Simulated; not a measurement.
## Run report: CrAuS₂, geometry relaxation (part 1 of 2)

System: CrAuS₂ (4 atoms in the cell).
Method: DFT BLYP, scalar-relativistic, plane waves, PAW, spin-polarised.

The structure derives from an entry of the Crystallography Open Database. It belongs to a series of runs on one base structure; here: volume 19.767 Å³/atom.

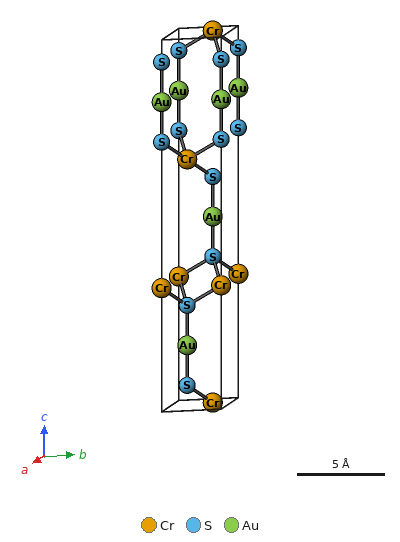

The starting structure (ball-and-stick view of the cell 3 times as large as that of the calculation, set on its symmetry axes, seen slightly off an axis). An atom can appear more than once, as a periodic image. Near neighbours in the periodic cell (some may lie outside the picture): Cr has 6 S at 2.42 Å; S has 1 Au at 2.35 Å and 3 Cr at 2.42 Å; Au has 2 S at 2.35 Å.

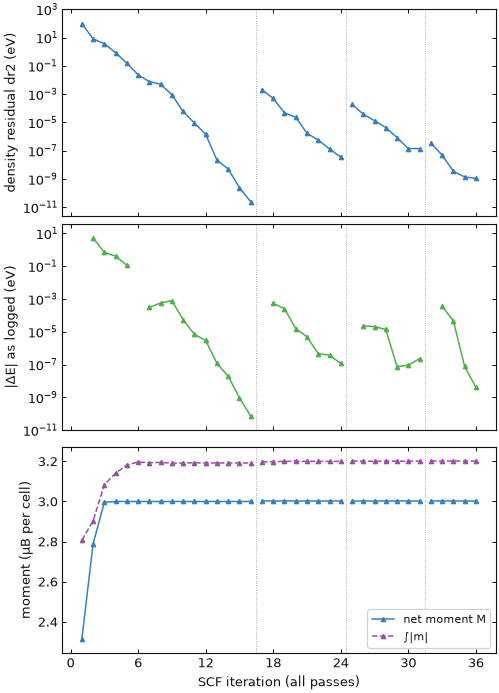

Convergence of the self-consistent field: density residual dr2, size of the energy change and magnetic moment against the SCF iteration. The dotted lines part the SCF passes of the relaxation: geometry steps, rejected trials and re-solves on a re-selected basis. The passes take 16, 8, 7 and 5 iterations. The net moment goes from 2.3 to 3.0 μB per cell.

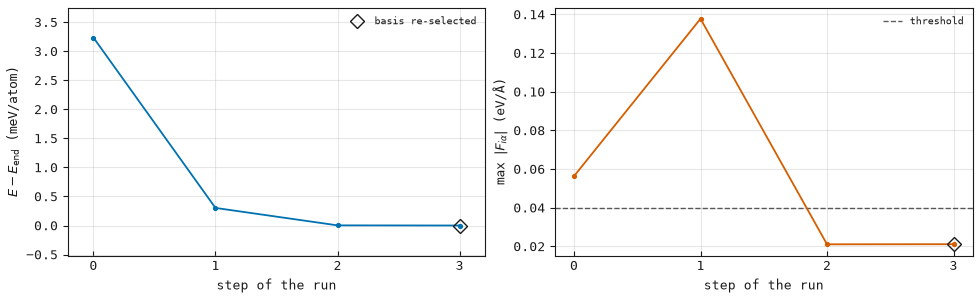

Progress of the relaxation, step by step (the first geometry is step 0 here and step 1 in the log).

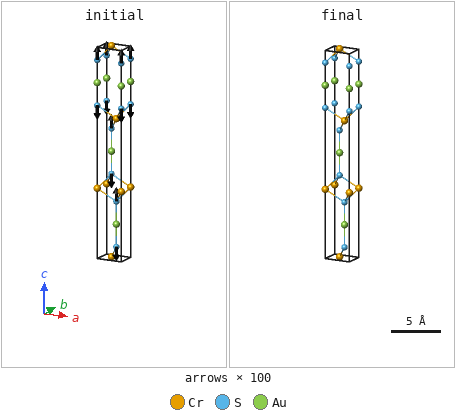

Before (left) and after (right) the relaxation, at one scale (ball-and-stick view of the cell 3 times as large as that of the calculation, set on its symmetry axes, seen slightly off an axis). The black arrows give the displacements (without the part carried along by the change of the cell), magnified 100 times. After 2 geometry steps the energy has fallen by 3.2 meV per atom. The largest force component goes from 0.056 to 0.021 eV/Å. The pressure goes from 2.61 to 3.60 GPa. The largest moves relative to the cell, 0.015 Å, are those of S2 and S3. Au and Cr stay in place. The drawn cell changes at constant volume: a = b 3.537 → 3.563 Å (+0.7 %), c 21.893 → 21.570 Å (−1.5 %). Distances before and after: S2–Au4 2.354 → 2.335 Å, Cr1–S2 2.418 → 2.413 Å. The space group stays R-3m (No. 166). A last SCF at the same geometry on a re-selected plane-wave basis shifts the energy by next to nothing (0.0 meV per atom). (Atoms are counted from 1 in the order of the input.)

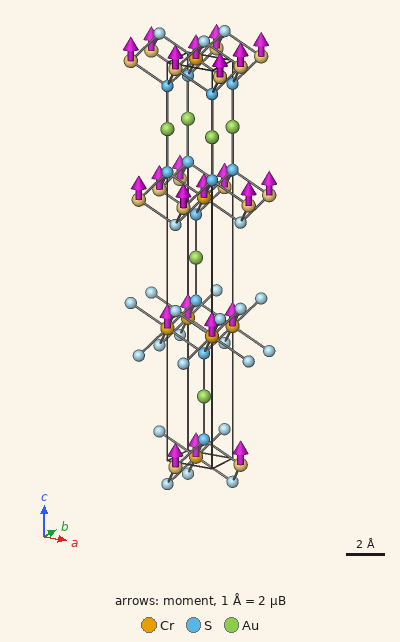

Magnetic moments of the sites as pink arrows (ball-and-stick view of the cell 3 times as large as that of the calculation, set on its symmetry axes, seen slightly off an axis; neighbours outside the cell are drawn fainter); small moments hardly show. The run is collinear, so the axis drawn is arbitrary. Site moments: Cr1 (2.66 μB). They are counted near the atoms and needn't add up to the moment of the cell. Atoms are counted from 1 in the order of the input.

These pictures come from the run below.

## Input file
```yaml
crystal:
  lattice:
    - [1.7685257143, 1.0210587971, 7.2978175036]
    - [-1.7685257143, 1.0210587971, 7.2978175036]
    - [0.0, -2.0421175946, 7.2978175035]
  atoms:
    - { symbol: Cr, position: [0.3328916667, 0.3328916667, 0.3328916667], spin: 2.86 }
    - { symbol: S, position: [0.9404314892, 0.9404314892, 0.9404314892] }
    - { symbol: S, position: [0.7253518442, 0.7253518442, 0.7253518442] }
    - { symbol: Au, position: [0.8328916667, 0.8328916667, 0.8328916667] }
basis:
  ecutwfc: 420
  ecutrho_ratio: 4
kpoints:
  mp_grid: { grid: [8, 8, 8] }
hamiltonian:
  xc: blyp
scf:
  occupations: { method: gaussian, width: 0.05 }
output:
  forces: true
  stress: true
  eigenvalues: true
  populations: true
magnetization:
  spin_polarized: true
relax:
  f_tol: 0.04
  max_steps: 40
  cell: { stress_tol: 0.4, fix: [volume] }
```

Launched with:
```bash
dft run input.yaml --threads 4 --pin off --max-ram 8192MiB --backend cpu --events-out ev --progress --plain --runs-dir out
```

## Log
```
basis.fft_grid_basis auto: the FFT boxes are laid along the combinations [[1, 0, -1], [0, 1, -1], [0, 0, 1]] of the cell's own vectors, 3.537, 3.537 and 7.578 Å long. The dense box has 24×24×54 points. Along the cell's own vectors, as sized, it would have 54×54×54, 5.06 times as many. Of the 12 symmetry operations that the crystal satisfies within crystal.symmetry.tolerance (time reversal apart; of a slab, those that keep its plane) the dense box along the cell's own vectors carries 12, and the one as laid loses 8 of those. basis.fft_grid_basis: typed keeps the cell's own vectors: state it where this run's energies or levels are differenced outside the engine with another run's, or held beside a run that keeps those vectors.
Engine: dft, aarch64-unknown-linux-gnu
Pseudopotentials: kind: paw
Pseudopotential: Cr, paw, valence charge 14, recommended cutoff 420 eV (normal), Cr.paw
Pseudopotential: S, paw, valence charge 6, recommended cutoff 420 eV (normal), S.paw
Pseudopotential: Au, paw, valence charge 19, recommended cutoff 420 eV (normal), Au.paw
Functional definition: BLYP
  parameter beta = 0.0042
  parameter a = 0.04918
  parameter b = 0.132
  parameter c = 0.2533
  parameter d = 0.349
  exchange = b88_x(beta = beta)
  correlation = lyp_c(a = a, b = b, c = c, d = d)
Crystal: 4 atoms, lattice volume = 79.069 Å³
Basis set: ecut = 420 eV, 1519 PW (Γ), FFT grids on a1−a3, a2−a3, a3, exchange–correlation on 48×48×108 points (8 copies of the dense FFT grid, shifted against one another)
Bands: 29, of which v1, the nominal top of the filled ones, is band 23 counted from 1 (22 counted from 0)
Symmetry: 12 space group operations
Space group: R-3m (ITA 166), of the structure as read, at distance tolerance 4.3e-5 Å
Magnetic group: BNS 166.97 (UNI 1327), of the structure as read, at distance tolerance 4.3e-5 Å
k-points: 65 of 512
Non-local potential: Cr, projectors of the file, l = 0: 3, l = 1: 2, l = 2: 3, l = 3: 1
Non-local potential: S, projectors of the file, l = 0: 2, l = 1: 2, l = 2: 2
Non-local potential: Au, projectors of the file, l = 0: 3, l = 1: 2, l = 2: 2, l = 3: 1
PAW form: soft (Blöchl's): semilocal exchange-correlation on the pseudo side does not see the compensation charge
PAW frozen core: Cr, regenerated for the run's functional, and the local potential with it (the file was generated under x = pbe(κ = 0.804, μ = 0.2195149727645171), c = pbe(β = 0.06672455060314922))
PAW frozen core: S, regenerated for the run's functional, and the local potential with it (the file was generated under x = pbe(κ = 0.804, μ = 0.2195149727645171), c = pbe(β = 0.06672455060314922))
PAW frozen core: Au, regenerated for the run's functional, and the local potential with it (the file was generated under x = pbe(κ = 0.804, μ = 0.2195149727645171), c = pbe(β = 0.06672455060314922))
PAW one-centre angular grid: Cr, 590 points (default); XC on 64 Gauss nodes
PAW one-centre angular grid: S, 110 points (default); XC on 64 Gauss nodes
PAW one-centre angular grid: Au, 590 points (default); XC on 64 Gauss nodes
Initial density: superposition of atomic densities (chi_scale 0.1, normalization cell, long waves kept (reshape's long-wave potential 0.35 eV rms))
Starting moments: Σ|m| = 2.86 μB on 1 of 4 sites
Initial wavefunctions: pseudopotential atomic-orbital guess
Functional: x = b88, c = lyp
SCF iter   1: F=—  HF=-18382.808104 eV  |F-HF|=—  |Δ(HF+E_count)|=         —  Δρ=9.92e-2 (↑9.92e-2 ↓8.86e-2)  dr2=9.94e1  dr2_m=7.95e-2  M=2.314 μB ∫|m|=2.807 μB  β_m=0.30  ethr=3.10e-3  ⟨swp⟩=5.8  Hψ=15868  notcnv=0
Mixer restart at iter 1: flushing history
preconditioner: auto → Kerker (q_TF=auto, 2.484 Å⁻¹)  [metal: Δε(μ)=0.002 eV  Ē_g=7.598 eV  σ=0.050 eV  W_gap=0.03  n_scr=22 (ndim 8)  ℏωp=22.5 eV  f_vac=0.000  D(μ)=6.97/eV (n_scr^D=86)]
spin=Collinear: Kerker preconditioning applied to the charge; magnetization (m = ρ↑ − ρ↓) channel mixes plain (no charge-response kernel on spin).
SCF iter   2: F=—  HF=-18377.456471 eV  |F-HF|=—  |Δ(HF+E_count)|=    5.35e0  Δρ=3.09e-2 (↑2.85e-2 ↓3.09e-2)  dr2=8.29e0  dr2_m=1.10e-1  M=2.789 μB ∫|m|=2.903 μB  β_m=0.32  ethr=3.10e-3  ⟨swp⟩=3.1  Hψ=9015  notcnv=0  defer=151
SCF iter   3: F=—  HF=-18376.759320 eV  |F-HF|=—  |Δ(HF+E_count)|=   6.97e-1  Δρ=2.18e-2 (↑1.83e-2 ↓2.18e-2)  dr2=3.73e0  dr2_m=1.18e-1  M=2.996 μB ∫|m|=3.084 μB  β_m=0.47  ethr=3.10e-3  ⟨swp⟩=2.2  Hψ=6074  notcnv=0  defer=186
SCF iter   4: F=—  HF=-18376.347566 eV  |F-HF|=—  |Δ(HF+E_count)|=   4.12e-1  Δρ=7.94e-3 (↑6.95e-3 ↓7.94e-3)  dr2=8.59e-1  dr2_m=1.45e-2  M=3.000 μB ∫|m|=3.141 μB  β_m=0.53  ethr=3.10e-3  ⟨swp⟩=2.4  Hψ=5943  notcnv=0  defer=186
SCF iter   5: F=—  HF=-18376.233815 eV  |F-HF|=—  |Δ(HF+E_count)|=   1.14e-1  Δρ=4.15e-3 (↑4.15e-3 ↓3.70e-3)  dr2=1.58e-1  dr2_m=2.68e-3  M=3.000 μB ∫|m|=3.182 μB  β_m=0.76  ethr=1.91e-3  ⟨swp⟩=2.2  Hψ=5542  notcnv=0  defer=183
SCF iter   6: F=—  HF=-18376.204302 eV  |F-HF|=—  |Δ(HF+E_count)|=         —  Δρ=1.71e-3 (↑1.71e-3 ↓1.59e-3)  dr2=2.38e-2  dr2_m=9.86e-5  M=3.000 μB ∫|m|=3.197 μB  β_m=0.76  ethr=3.51e-4  ⟨swp⟩=2.7  Hψ=5303  notcnv=0  defer=183
Mixer restart at iter 6: flushing history
SCF iter   7: F=—  HF=-18376.203993 eV  |F-HF|=—  |Δ(HF+E_count)|=   3.09e-4  Δρ=1.09e-3 (↑1.09e-3 ↓7.07e-4)  dr2=7.73e-3  dr2_m=1.60e-4  M=3.000 μB ∫|m|=3.193 μB  β_m=0.83  ethr=5.28e-5  ⟨swp⟩=2.3  Hψ=5832  notcnv=0  defer=182
SCF iter   8: F=—  HF=-18376.203414 eV  |F-HF|=—  |Δ(HF+E_count)|=   5.79e-4  Δρ=8.68e-4 (↑8.68e-4 ↓4.88e-4)  dr2=5.11e-3  dr2_m=4.61e-5  M=3.000 μB ∫|m|=3.195 μB  β_m=0.79  ethr=1.72e-5  ⟨swp⟩=2.4  Hψ=6302  notcnv=0  defer=182
SCF iter   9: F=—  HF=-18376.202623 eV  |F-HF|=—  |Δ(HF+E_count)|=   7.91e-4  Δρ=5.04e-4 (↑5.04e-4 ↓3.65e-4)  dr2=9.13e-4  dr2_m=6.01e-6  M=3.000 μB ∫|m|=3.191 μB  β_m=0.76  ethr=1.14e-5  ⟨swp⟩=2.6  Hψ=5887  notcnv=0  defer=182
SCF iter  10: F=—  HF=-18376.202568 eV  |F-HF|=—  |Δ(HF+E_count)|=   5.55e-5  Δρ=1.45e-4 (↑1.23e-4 ↓1.45e-4)  dr2=5.99e-5  dr2_m=5.71e-6  M=3.000 μB ∫|m|=3.192 μB  β_m=0.88  ethr=2.03e-6  ⟨swp⟩=2.0  Hψ=5968  notcnv=0  defer=182
SCF iter  11: F=—  HF=-18376.202561 eV  |F-HF|=—  |Δ(HF+E_count)|=   7.12e-6  Δρ=7.73e-5 (↑7.73e-5 ↓3.93e-5)  dr2=9.20e-6  dr2_m=3.71e-7  M=3.000 μB ∫|m|=3.193 μB  β_m=0.94  ethr=1.33e-7  ⟨swp⟩=2.0  Hψ=5301  notcnv=0  defer=182
SCF iter  12: F=—  HF=-18376.202563 eV  |F-HF|=—  |Δ(HF+E_count)|=   2.98e-6  Δρ=2.85e-5 (↑2.85e-5 ↓1.27e-5)  dr2=1.46e-6  dr2_m=5.47e-8  M=3.000 μB ∫|m|=3.192 μB  β_m=0.97  ethr=2.05e-8  ⟨swp⟩=2.6  Hψ=5498  notcnv=0  defer=182
SCF iter  13: F=—  HF=-18376.202563 eV  |F-HF|=—  |Δ(HF+E_count)|=   1.20e-7  Δρ=3.09e-6 (↑3.09e-6 ↓2.45e-6)  dr2=2.16e-8  dr2_m=3.02e-10  M=3.000 μB ∫|m|=3.192 μB  β_m=0.99  ethr=3.25e-9  ⟨swp⟩=2.4  Hψ=6058  notcnv=0  defer=182
iter 14 did not close the SCF: its close was put off until two iterations running show no level that it waits for move by more than its bar (scf_convergence_deferred on its scf_iter line)
SCF iter  14: F=-18376.202563 eV  HF=-18376.202563 eV  |F-HF|=2.55e-9  |Δ(HF+E_count)|=   1.95e-8  Δρ=1.27e-6 (↑1.27e-6 ↓9.60e-7)  dr2=5.16e-9  dr2_m=2.92e-11  M=3.000 μB ∫|m|=3.192 μB  β_m=0.99  ethr=4.81e-11  ⟨swp⟩=8.9  Hψ=15782  notcnv=0
iter 15 did not close the SCF: its close was put off until two iterations running show no level that it waits for move by more than its bar (scf_convergence_deferred on its scf_iter line)
SCF iter  15: F=-18376.202563 eV  HF=-18376.202563 eV  |F-HF|=1.82e-11  |Δ(HF+E_count)|=  9.68e-10  Δρ=2.43e-7 (↑2.40e-7 ↓2.43e-7)  dr2=2.44e-10  dr2_m=3.35e-13  M=3.000 μB ∫|m|=3.192 μB  β_m=1.00  ethr=1.15e-11  ⟨swp⟩=1.3  Hψ=9425  notcnv=0
SCF iter  16: F=-18376.202563 eV  HF=-18376.202563 eV  |F-HF|=1.46e-11  |Δ(HF+E_count)|=  7.28e-11  Δρ=7.15e-8 (↑7.15e-8 ↓7.01e-8)  dr2=2.49e-11  dr2_m=3.06e-14  M=3.000 μB ∫|m|=3.192 μB  ethr=1.00e-12  ⟨swp⟩=1.0  Hψ=9184  notcnv=0
SCF 1 converged in 16 iterations: F = -18376.202563 eV  dr2 = 2.49e-11
  greatest PAW one-centre occupation: 1.001 electrons in one spin orbital (limit 2), on the Au atom at site 3 (counted from 0), in its partial waves of l = 0
relax step   1: F+E_penalty+E_count = -18376.20256340 eV  Δ(F+E_penalty+E_count) = +0.000e0 eV  max|allowed force component| = 5.633e-2 eV/Å  Δτ_max = 0.0000 Å  P = +2.612 GPa  Ω = 79.069 Å³  fix = [volume]  reactions: volume +2.612 GPa  (16 SCF iters, dr2 threshold 1.00e-7 eV, accepted)
Basis set: ecut = 420 eV, 1511 PW (Γ), FFT grids on a1−a3, a2−a3, a3, exchange–correlation on 48×48×108 points (8 copies of the dense FFT grid, shifted against one another)
Initial density: handed on by an earlier stage of this run
Starting moments: Σ|m| = 2.86 μB on 1 of 4 sites; this step starts from the density that it was given
Initial wavefunctions: those handed on with the density
iter 1 solved again at ethr=4.60e-6 eV; its pass at ethr=3.10e-3 eV (dr2=2.07e-3 eV) is discarded
```

Time and hardware: the BLYP fixed-volume relaxation behind this (4 atoms in its input) took 26 s of wall time on 4 threads of Arm Neoverse V1, with a peak memory of 0.58 GiB. The host was shared, so the time is rough. The program was a development build.
